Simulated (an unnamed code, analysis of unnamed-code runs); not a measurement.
# P_B (−1) in a 54-atom cell of BP (F-43m)

One charge state (−1) of a antisite in BP (F-43m), run in a cell of 54 host atoms with 1 B taken out and 1 P put in.

Main program and level: unnamed code; plane-wave PAW DFT, PBE; relaxation and single points of a defect supercell at fixed charge in a uniform background.

In doubt: warnings of the run leave room for a lower electronic state, so energies may not be the lowest and differences between runs may mislead.

**1. Starting point**

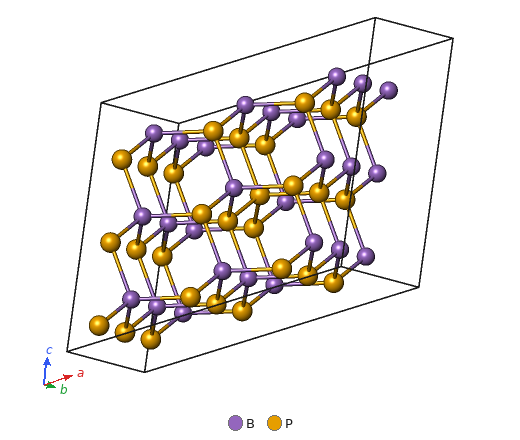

The starting structure, seen slightly off an axis (boron purple, phosphorus orange).

The cell holds 54 atoms: 26 B and 28 P. Its edges and angles: a = 9.648 Å, b = 9.648 Å, c = 9.648 Å, α = 60.0°, β = 60.0°, γ = 60.0°. It derives from BP (space group F-43m). Nearest the centre at fractional (0.667, 0.333, 0.667): P47 at 0.00 Å, P22 at 1.97 Å, P40 at 1.97 Å, P24 at 1.97 Å, P28 at 1.97 Å, B37 at 3.22 Å, B9 at 3.22 Å, B5 at 3.22 Å. The cell carries charge −1.

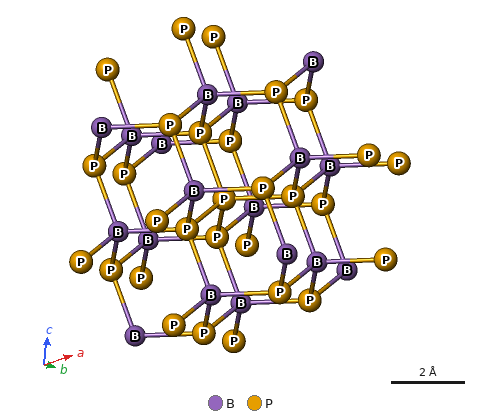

The atoms within 5 Å of the centre.

Structure file:

```xyz
54
Lattice="0.0000 6.8221 6.8221 6.8221 0.0000 6.8221 6.8221 6.8221 0.0000" Properties=species:S:1:pos:R:3 pbc="T T T"
B     0.0000    0.0000    0.0000
P     3.4111    3.4111    3.4111
B     2.2740    2.2740    0.0000
P     5.6851    5.6851    3.4111
B     4.5481    4.5481    0.0000
P     7.9592    7.9592    3.4111
B     2.2740    0.0000    2.2740
P     5.6851    3.4111    5.6851
B     4.5481    2.2740    2.2740
P     7.9592    5.6851    5.6851
B     6.8221    4.5481    2.2740
P    10.2332    7.9592    5.6851
B     4.5481    0.0000    4.5481
P     7.9592    3.4111    7.9592
B     6.8221    2.2740    4.5481
P    10.2332    5.6851    7.9592
B     9.0962    4.5481    4.5481
P    12.5073    7.9592    7.9592
B     0.0000    2.2740    2.2740
P     3.4111    5.6851    5.6851
B     2.2740    4.5481    2.2740
P     5.6851    7.9592    5.6851
B     4.5481    6.8221    2.2740
P     7.9592   10.2332    5.6851
B     2.2740    2.2740    4.5481
P     5.6851    5.6851    7.9592
B     4.5481    4.5481    4.5481
P     7.9592    7.9592    7.9592
B     6.8221    6.8221    4.5481
P    10.2332   10.2332    7.9592
B     4.5481    2.2740    6.8221
P     7.9592    5.6851   10.2332
B     6.8221    4.5481    6.8221
P    10.2332    7.9592   10.2332
B     9.0962    6.8221    6.8221
P    12.5073   10.2332   10.2332
B     0.0000    4.5481    4.5481
P     3.4111    7.9592    7.9592
B     2.2740    6.8221    4.5481
P     5.6851   10.2332    7.9592
B     4.5481    9.0962    4.5481
P     7.9592   12.5073    7.9592
B     2.2740    4.5481    6.8221
P     5.6851    7.9592   10.2332
B     4.5481    6.8221    6.8221
P     7.9592   10.2332   10.2332
P     6.8221    9.0962    6.8221
P    10.2332   12.5073   10.2332
B     4.5481    4.5481    9.0962
P     7.9592    7.9592   12.5073
B     6.8221    6.8221    9.0962
P    10.2332   10.2332   12.5073
B     9.0962    9.0962    9.0962
P    12.5073   12.5073   12.5073
```

Screening for the image-charge correction: ε∞ = 9.31, ε0 = 9.42, computed on the host (DFPT, PBEsol, on the r2SCAN cell), and a cell off the functional's own equilibrium shifts the ionic part.

The cell's shortest repeat is 9.6 Å.

The total moment is held at 1 μB.

**2. Relaxation, PBE**

Random displacements of about 0.05 Å break the site symmetry at the start, so that the relaxation can reach a distorted minimum if there is one. Forces are taken at the zone centre alone. The cell holds 1 electron more than the neutral one, with a uniform background that keeps it neutral on the whole. The electron count is odd, so at least one spin is unpaired; this run locks the moment at 1 μB.

qm1_M1.relax_smeared/input.yaml

```yaml
crystal:
  lattice:
    - [0.0, 2.27404919, 2.27404919]
    - [2.27404919, 0.0, 2.27404919]
    - [2.27404919, 2.27404919, 0.0]
  atoms:
    - { symbol: B, position: [0.0, 0.0, 0.0] }
    - { symbol: P, position: [0.75, 0.75, 0.75] }
  supercell: [3, 3, 3]
  defects: [{ substitution: { at: 46, symbol: P } }]
total_charge: -1
basis:
  ecutwfc: 420
  xc_grid: 2
hamiltonian:
  xc: pbe
  pseudopotentials: { kind: paw, paw: { folder: soft_1 } }
kpoints:
  mp_grid: { grid: [1, 1, 1] }
magnetization:
  spin_polarized: true
  initial_magnetization: 1
  spin_locking: { lock_magnetization: hard }
scf:
  occupations: { method: fermi_dirac, width: 0.01 }
  max_iter: 80
output:
  forces: true
  charged_corrections: { epsilon: 9.31, static_epsilon: 9.42 }
relax:
  f_tol: 0.01
  max_steps: 80
  random_displacement: { amplitude: 0.05, seed: 5101 }
checkpoint:
  write: "../qm1_M1.relax_smeared.run"
  compress: false
  write_wavefunctions: true
  write_every: 100000
```

Started as:

```
dft run input.yaml --threads 4 --pin off --max-ram 7536MiB --backend cpu --events-out ev --progress --plain --runs-dir out
```

Numbers of over 12 decimals in the logs are rounded to 6 here.

Log:

```text
[... repeated set-up lines and file paths are left out, and long positions are rounded to six places ...]
Engine: dft, aarch64-unknown-linux-gnu
Pseudopotentials: kind: paw
Pseudopotential: B, paw, valence charge 3, recommended cutoff 420 eV (normal), soft_1/B.paw
Pseudopotential: P, paw, valence charge 5, recommended cutoff 420 eV (normal), soft_1/P.paw
Functional definition: PBE
  parameter kappa = 0.804
  parameter beta = 0.066725
  exchange = pbe_x(kappa = kappa, mu = beta*pi^2/3)
  correlation = pbe_c(beta = beta)
Crystal: 54 atoms, lattice volume = 635.029 Å³
Basis set: ecut = 420 eV, 12339 PW (Γ), exchange–correlation on 144×144×144 points (8 copies of the dense FFT grid, shifted against one another)
Bands: 164, of which v1, the nominal top of the filled ones, is band 110 counted from 1 (109 counted from 0)
Symmetry: 1 space group operations
k-points: 1
Non-local potential: B, projectors of the file, l = 0: 2, l = 1: 2, l = 2: 1
Non-local potential: P, projectors of the file, l = 0: 2, l = 1: 2, l = 2: 1
PAW form: soft (Blöchl's): semilocal exchange-correlation on the pseudo side does not see the compensation charge
PAW one-centre angular grid: B, 110 points (default); XC on 64 Gauss nodes
PAW one-centre angular grid: P, 110 points (default); XC on 64 Gauss nodes
Initial density: superposition of atomic densities (chi_scale 0.1, normalization cell)
Starting moments: Σ|m| = 1 μB on 54 of 54 sites
Initial wavefunctions: pseudopotential atomic-orbital guess
Functional: x = pbe(κ = 0.804, μ = 0.219515), c = pbe(β = 0.066725)
SCF iter   1: F=—  HF=-25222.193282 eV  |F-HF|=—  |Δ(HF+E_count)|=         —  Δρ=4.76e-2 (↑4.71e-2 ↓4.76e-2)  dr2=6.60e1  dr2_m=7.00e-3  M=1.000 μB ∫|m|=1.000 μB  β_m=0.30  ethr=3.10e-3  ⟨swp⟩=8.0  Hψ=1662  notcnv=0  defer=8
preconditioner: auto → Resta (q_TF=auto, 2.285 Å⁻¹)  ε∞=5.4  [insulator: Δε(μ)=0.054 eV  Ē_g=10.439 eV  σ=0.010 eV  W_gap=0.87  n_scr=136 (ndim 8)  ℏωp=21.8 eV  f_vac=0.000  D(μ)=19.53/eV (n_scr^D=136)  ε∞_Penn≈5.4]
spin=Collinear: Resta preconditioning applied to the charge; magnetization (m = ρ↑ − ρ↓) channel mixes plain (no charge-response kernel on spin).
SCF iter   2: F=—  HF=-25210.009246 eV  |F-HF|=—  |Δ(HF+E_count)|=    1.22e1  Δρ=3.19e-2 (↑3.15e-2 ↓3.19e-2)  dr2=2.71e1  dr2_m=8.16e-3  M=1.000 μB ∫|m|=1.004 μB  β_m=0.57  ethr=3.10e-3  ⟨swp⟩=3.0  Hψ=572  notcnv=0  defer=88
SCF iter   3: F=—  HF=-25201.706931 eV  |F-HF|=—  |Δ(HF+E_count)|=    8.30e0  Δρ=6.48e-3 (↑6.36e-3 ↓6.48e-3)  dr2=1.17e0  dr2_m=1.15e-3  M=1.000 μB ∫|m|=1.120 μB  β_m=0.71  ethr=3.10e-3  ⟨swp⟩=3.0  Hψ=493  notcnv=0  defer=88
SCF iter   4: F=—  HF=-25201.569522 eV  |F-HF|=—  |Δ(HF+E_count)|=   1.37e-1  Δρ=1.70e-3 (↑1.70e-3 ↓1.53e-3)  dr2=1.38e-1  dr2_m=1.04e-3  M=1.000 μB ∫|m|=1.253 μB  β_m=0.70  ethr=5.33e-4  ⟨swp⟩=2.5  Hψ=551  notcnv=0  defer=88
SCF iter   5: F=—  HF=-25201.589382 eV  |F-HF|=—  |Δ(HF+E_count)|=   1.99e-2  Δρ=8.43e-4 (↑8.43e-4 ↓8.21e-4)  dr2=1.20e-2  dr2_m=9.32e-4  M=1.000 μB ∫|m|=1.392 μB  β_m=0.85  ethr=6.29e-5  ⟨swp⟩=3.0  Hψ=401  notcnv=0  defer=88
SCF iter   6: F=—  HF=-25201.608165 eV  |F-HF|=—  |Δ(HF+E_count)|=   1.88e-2  Δρ=5.37e-4 (↑5.37e-4 ↓4.40e-4)  dr2=3.37e-3  dr2_m=9.27e-4  M=1.000 μB ∫|m|=1.625 μB  β_m=0.92  ethr=5.47e-6  ⟨swp⟩=4.0  Hψ=501  notcnv=0  defer=88
SCF iter   7: F=—  HF=-25201.612524 eV  |F-HF|=—  |Δ(HF+E_count)|=   4.36e-3  Δρ=3.73e-4 (↑3.43e-4 ↓3.73e-4)  dr2=1.37e-3  dr2_m=5.38e-4  M=1.000 μB ∫|m|=1.778 μB  β_m=0.96  ethr=1.54e-6  ⟨swp⟩=3.0  Hψ=574  notcnv=0  defer=88
SCF iter   8: F=—  HF=-25201.615106 eV  |F-HF|=—  |Δ(HF+E_count)|=   2.58e-3  Δρ=1.54e-4 (↑1.54e-4 ↓1.51e-4)  dr2=3.10e-4  dr2_m=7.97e-5  M=1.000 μB ∫|m|=1.890 μB  β_m=0.98  ethr=6.25e-7  ⟨swp⟩=3.0  Hψ=739  notcnv=0  defer=88
SCF iter   9: F=—  HF=-25201.615478 eV  |F-HF|=—  |Δ(HF+E_count)|=   3.71e-4  Δρ=4.18e-5 (↑4.18e-5 ↓3.71e-5)  dr2=4.78e-5  dr2_m=3.61e-6  M=1.000 μB ∫|m|=1.948 μB  β_m=0.98  ethr=1.42e-7  ⟨swp⟩=3.0  Hψ=640  notcnv=0  defer=88
SCF iter  10: F=—  HF=-25201.615487 eV  |F-HF|=—  |Δ(HF+E_count)|=   9.11e-6  Δρ=2.34e-5 (↑2.34e-5 ↓1.95e-5)  dr2=8.91e-6  dr2_m=1.78e-6  M=1.000 μB ∫|m|=1.947 μB  β_m=0.99  ethr=2.18e-8  ⟨swp⟩=2.0  Hψ=463  notcnv=0  defer=88
SCF iter  11: F=—  HF=-25201.615494 eV  |F-HF|=—  |Δ(HF+E_count)|=   6.83e-6  Δρ=1.40e-5 (↑1.34e-5 ↓1.40e-5)  dr2=1.55e-6  dr2_m=8.79e-7  M=1.000 μB ∫|m|=1.944 μB  β_m=0.99  ethr=1.14e-9  ⟨swp⟩=5.0  Hψ=1156  notcnv=0
SCF iter  12: F=—  HF=-25201.615499 eV  |F-HF|=—  |Δ(HF+E_count)|=   5.32e-6  Δρ=7.83e-6 (↑7.65e-6 ↓7.83e-6)  dr2=5.40e-7  dr2_m=2.73e-7  M=1.000 μB ∫|m|=1.946 μB  β_m=1.00  ethr=7.08e-10  ⟨swp⟩=5.0  Hψ=1154  notcnv=0
SCF iter  13: F=—  HF=-25201.615501 eV  |F-HF|=—  |Δ(HF+E_count)|=   1.95e-6  Δρ=4.76e-6 (↑4.42e-6 ↓4.76e-6)  dr2=3.59e-7  dr2_m=9.39e-8  M=1.000 μB ∫|m|=1.947 μB  β_m=1.00  ethr=2.47e-10  ⟨swp⟩=4.5  Hψ=950  notcnv=0
SCF iter  14: F=—  HF=-25201.615502 eV  |F-HF|=—  |Δ(HF+E_count)|=   8.58e-7  Δρ=2.60e-6 (↑2.29e-6 ↓2.60e-6)  dr2=8.05e-8  dr2_m=2.69e-8  M=1.000 μB ∫|m|=1.947 μB  β_m=1.00  ethr=1.64e-10  ⟨swp⟩=4.5  Hψ=950  notcnv=0
SCF iter  15: F=—  HF=-25201.615502 eV  |F-HF|=—  |Δ(HF+E_count)|=   1.97e-7  Δρ=1.79e-6 (↑1.79e-6 ↓1.50e-6)  dr2=2.30e-8  dr2_m=1.27e-8  M=1.000 μB ∫|m|=1.947 μB  β_m=1.00  ethr=3.67e-11  ⟨swp⟩=4.0  Hψ=857  notcnv=0
SCF iter  16: F=—  HF=-25201.615502 eV  |F-HF|=—  |Δ(HF+E_count)|=   1.04e-7  Δρ=1.15e-6 (↑1.04e-6 ↓1.15e-6)  dr2=1.30e-8  dr2_m=5.58e-9  M=1.000 μB ∫|m|=1.947 μB  β_m=1.00  ethr=1.05e-11  ⟨swp⟩=3.5  Hψ=775  notcnv=0
SCF iter  17: F=-25201.615502 eV  HF=-25201.615502 eV  |F-HF|=1.86e-10  |Δ(HF+E_count)|=   6.44e-8  Δρ=6.35e-7 (↑6.35e-7 ↓4.05e-7)  dr2=5.54e-9  dr2_m=1.06e-9  M=1.000 μB ∫|m|=1.947 μB  ethr=5.96e-12  ⟨swp⟩=4.0  Hψ=855  notcnv=0
SCF 1 converged in 17 iterations: F = -25201.615502 eV  dr2 = 5.54e-9
  greatest PAW one-centre occupation: 0.779 electrons in one spin orbital (limit 2), on the P atom at site 21 (counted from 0), in its partial waves of l = 0
relax step   1: F+E_penalty+E_count = -25201.61550212 eV  Δ(F+E_penalty+E_count) = +0.000e0 eV  max|allowed force component| = 4.157e0 eV/Å  Δτ_max = 0.0000 Å  (17 SCF iters, dr2 threshold 2.50e-6 eV, accepted)
[... the SCF cycles and remarks between the steps are left out from here to the last step ...]
relax step   2: F+E_penalty+E_count = -25204.74417881 eV  Δ(F+E_penalty+E_count) = -3.129e0 eV  max|allowed force component| = 1.440e0 eV/Å  Δτ_max = 0.1879 Å  (28 SCF iters, dr2 threshold 1.00e-4 eV, accepted)
[...]
relax step   7: F+E_penalty+E_count = -25205.48916715 eV  Δ(F+E_penalty+E_count) = -1.457e-2 eV  max|allowed force component| = 1.048e-1 eV/Å  Δτ_max = 0.0317 Å  (9 SCF iters, accepted)
relax step   8: F+E_penalty+E_count = -25205.48955978 eV  Δ(F+E_penalty+E_count) = -3.926e-4 eV  max|allowed force component| = 1.502e-1 eV/Å  Δτ_max = 0.0500 Å  (9 SCF iters, accepted)
relax step   9: F+E_penalty+E_count = -25205.49421125 eV  Δ(F+E_penalty+E_count) = -4.651e-3 eV  max|allowed force component| = 4.895e-2 eV/Å  Δτ_max = 0.0193 Å  (8 SCF iters, accepted)
relax step  10: F+E_penalty+E_count = -25205.49479340 eV  Δ(F+E_penalty+E_count) = -5.822e-4 eV  max|allowed force component| = 3.300e-2 eV/Å  Δτ_max = 0.0062 Å  (7 SCF iters, accepted)
relax step  11: F+E_penalty+E_count = -25205.49502435 eV  Δ(F+E_penalty+E_count) = -2.310e-4 eV  max|allowed force component| = 1.689e-2 eV/Å  Δτ_max = 0.0069 Å  (7 SCF iters, accepted)
SCF iter   1: F=—  HF=-25205.494703 eV  |F-HF|=—  |Δ(HF+E_count)|=         —  Δρ=7.16e-5 (↑7.16e-5 ↓5.08e-5)  dr2=1.22e-4  dr2_m=5.37e-6  M=1.000 μB ∫|m|=1.141 μB  β_m=0.30  ethr=6.40e-7  ⟨swp⟩=4.5  Hψ=843  notcnv=0  defer=95
SCF iter   2: F=—  HF=-25205.494681 eV  |F-HF|=—  |Δ(HF+E_count)|=   2.15e-5  Δρ=5.25e-5 (↑5.25e-5 ↓3.55e-5)  dr2=5.43e-5  dr2_m=3.25e-6  M=1.000 μB ∫|m|=1.141 μB  β_m=0.62  ethr=5.56e-8  ⟨swp⟩=2.0  Hψ=387  notcnv=0  defer=95
SCF iter   3: F=—  HF=-25205.495094 eV  |F-HF|=—  |Δ(HF+E_count)|=   4.13e-4  Δρ=1.32e-5 (↑1.32e-5 ↓6.37e-6)  dr2=1.49e-6  dr2_m=3.23e-7  M=1.000 μB ∫|m|=1.141 μB  β_m=0.79  ethr=2.48e-8  ⟨swp⟩=2.0  Hψ=451  notcnv=0  defer=95
SCF iter   4: F=—  HF=-25205.495095 eV  |F-HF|=—  |Δ(HF+E_count)|=   1.19e-6  Δρ=5.98e-6 (↑5.98e-6 ↓2.68e-6)  dr2=3.59e-7  dr2_m=6.92e-8  M=1.000 μB ∫|m|=1.141 μB  β_m=0.90  ethr=6.82e-10  ⟨swp⟩=3.0  Hψ=455  notcnv=0  defer=95
iter 5 did not close the SCF: its close was put off for a magnetic moment that had not settled (scf_convergence_deferred on its scf_iter line)
SCF iter   5: F=-25205.495095 eV  HF=-25205.495095 eV  |F-HF|=5.68e-9  |Δ(HF+E_count)|=   3.15e-7  Δρ=1.04e-6 (↑1.04e-6 ↓8.40e-7)  dr2=2.97e-8  dr2_m=9.60e-10  M=1.000 μB ∫|m|=1.141 μB  β_m=0.95  ethr=4.57e-11  ⟨swp⟩=5.0  Hψ=1056  notcnv=0
SCF iter   6: F=-25205.495095 eV  HF=-25205.495095 eV  |F-HF|=9.82e-10  |Δ(HF+E_count)|=   6.73e-9  Δρ=2.76e-7 (↑2.59e-7 ↓2.76e-7)  dr2=2.70e-9  dr2_m=4.59e-11  M=1.000 μB ∫|m|=1.141 μB  ethr=1.36e-11  ⟨swp⟩=2.0  Hψ=885  notcnv=0
SCF 12 converged in 6 iterations: F = -25205.495095 eV  dr2 = 2.70e-9
relax step  12: F+E_penalty+E_count = -25205.49509511 eV  Δ(F+E_penalty+E_count) = -7.076e-5 eV  max|allowed force component| = 9.577e-3 eV/Å  Δτ_max = 0.0021 Å  (6 SCF iters, accepted)
NSCF: frozen V_eff on 1 k-points
the band table was solved once a step of the walk had ended and its energy, with any forces and stress, was formed, with the checks that follow a solve (1794 applications of the Hamiltonian). They found nothing against the state; [...]
SCF converged after 6 iterations
Stability checked in part: among states of this total moment the steps that led to this state did not find it unstable. No probe was made; neither looks for a lower state of another moment (fixed_total_moment; see scf.lower_state_search)
Magnetization: 1.0000 μB (110.0000 up, 109.0000 down)
Absolute magnetization: 1.1468 μB (∫|ρ↑−ρ↓|, with the PAW one-centre terms)
Spin contamination: 0.0022 ħ² per cell (⟨S²⟩ above its minimum at these occupations)
Per-site moments (μB) at R_I (Å): [(0.00043489, 0.810854), (0.00159261, 0.793627), (0.00227465, 0.811191), [... 51 left out ...]
Free energy (F): -25205.495095 eV
Harris-Foulkes:  -25205.495095 eV  (|F-HF|=9.82e-10)
Internal energy: -25205.495090 eV  (E = F + TS)
E sigma→0 (E₀):  -25205.495093 eV
Entropy (-TS):   -0.000005 eV (-0.000 meV/atom)
Fermi energy:    10.380442 (↑ 10.393638, ↓ 10.272598) eV
--- Per-component energies (eV) ---
  E_band       = 656.028347
  E_kinetic    = 3363.009303
  E_local      = -1719.433369  (includes V_loc(G=0)·N_el)
  E_nonlocal   = 1092.362069
  E_hartree    = 490.573033
  E_xc         = -2945.401999
  E_vxc        = -2778.891183  (∫ρ·V_xc dr)
  E_paw        = -17661.530651  (= ΣΔE_a)
  E_vpaw       = -282.164663  (= ΣTr[D̂ρ^β])
  E_aug_tail   = 0.000160  (compensation charges beyond the density's cutoff)
  E_ewald      = -7825.073636
  E_smearing   = -0.000005  (= −TS)
  E_closure    = 0.000000  (closes the sum)
  E_deformation_potential = -16.290351  (in the stress; not in F)
  Σ components = -25205.495095   (vs F -25205.495095, Δ=0.00e0)
--- Forces (eV/Å), atoms counted from 1 ---
  atom   1  B     -0.00032731     0.00036305     0.00075191
  atom   2  P     -0.00158043     0.00316955     0.00138503
  [... 2 atoms left out ...]
  atom   5  B     -0.00058081     0.00273628    -0.00179769
  [... 5 atoms left out ...]
  atom  11  B     -0.00133603    -0.00021544     0.00008706
  [... 10 atoms left out ...]
  atom  22  P      0.00062105    -0.00216326     0.00293288
  [... 1 atom left out ...]
  atom  24  P      0.00026004     0.00857474    -0.00476018
  [... 3 atoms left out ...]
  atom  28  P     -0.00957689    -0.00037557     0.00197533
  [... 8 atoms left out ...]
  atom  37  B      0.00392927    -0.00041344     0.00194029
  [... 2 atoms left out ...]
  atom  40  P      0.00539404    -0.00302419     0.00053913
  [... 2 atoms left out ...]
  atom  43  B     -0.00059772    -0.00011410    -0.00243056
  [... 3 atoms left out ...]
  atom  47  P      0.00520516    -0.00819073     0.00237286
  [... 5 atoms left out ...]
  atom  53  B     -0.00014514     0.00018297     0.00020482
  [... 1 atom left out ...]
  max |Σ_I F_I| component: 2.47e-6 eV/Å
--- Charged-cell corrections in eV (Makov–Payne, q = -1.000 e, ε = 9.420) ---
  F (periodic)     = -25205.495095  (uncorrected; the corrections below are reported, never added to it)
  E_corr1          = +0.256830  (monopole, q²α_M/2εL)
  F Makov-Payne    = -25205.238265  (F + E_corr1; no measured alignment; for a localised charge, not one spread in a band: unchecked)
  no potential alignment in this run, which stands beside a crystal: run the host's input off dft write-host-input, and read the two finished runs by dft place-levels (neither reads a slab, a wire or a sheet, whose cell leaves a vacuum)
--- Band table (eV) ---
  k-point 0 ↑: bands = ["-6.2611", "-4.8808", "-4.3625", "-4.3402", [... 156 left out ...] "17.0441", "17.0517", "17.0857", "17.2612"]
  k-point 0 ↓: bands = ["-6.2236", "-4.8231", "-4.3202", "-4.3149", [... 156 left out ...] "17.0607", "17.1090", "17.1507", "17.3314"]
--- Relaxed structure (12 steps of the walk, 10 accepted, 0 SCFs on fresh bases) ---
  F+E_penalty+E_count = -25205.49509511 eV   max|allowed force component| = 9.577e-3 eV/Å
  atoms:
    - { symbol: B, position: [-0.000282, 4.5904409848884797e-7, 0.000304] }
    - { symbol: P, position: [0.249848, 0.249103, 0.252462] }
    [... 2 atoms left out ...]
    - { symbol: B, position: [0.005660, -0.004669, 0.665780] }
    [... 5 atoms left out ...]
    - { symbol: B, position: [0.004371, 0.332905, 0.666277] }
    [... 10 atoms left out ...]
    - { symbol: P, position: [0.571889, 0.241203, 0.574628] }
    [... 1 atom left out ...]
    - { symbol: P, position: [0.572890, 0.247584, 0.936221] }
    [... 3 atoms left out ...]
    - { symbol: P, position: [0.572850, 0.602993, 0.580930] }
    [... 8 atoms left out ...]
    - { symbol: B, position: [0.666241, -0.000693, 0.001141] }
    [... 2 atoms left out ...]
    - { symbol: P, position: [0.969493, 0.232103, 0.565490] }
    [... 2 atoms left out ...]
    - { symbol: B, position: [0.666292, 0.334047, 0.000543] }
    [... 3 atoms left out ...]
    - { symbol: P, position: [0.669691, 0.332376, 0.665704] }
    [... 5 atoms left out ...]
    - { symbol: B, position: [0.666276, 0.667226, 0.667400] }
    [... 1 atom left out ...]
```

Wall time 1.7 min (4 threads of Arm Neoverse V1, shared host); peak memory 1 GiB.

(Part 1 of 2 ends here.)

[Logs are printed without paths, hosts, clocks, repeated set-up lines and the standing remarks that a program may print on its own settings, such as how far it seeks lower states.]

[Hosts, paths, dates, database ids (printed as entryN), source tags and the programs' standing remarks are cut or masked in the printed files.]

[A defect's name tells the site on which it was built; relaxed atoms can leave that site.]

[For some hosts the program warned that the k-mesh of the response run may be too coarse for force constants and the static dielectric constant; such warnings are not shown here.]
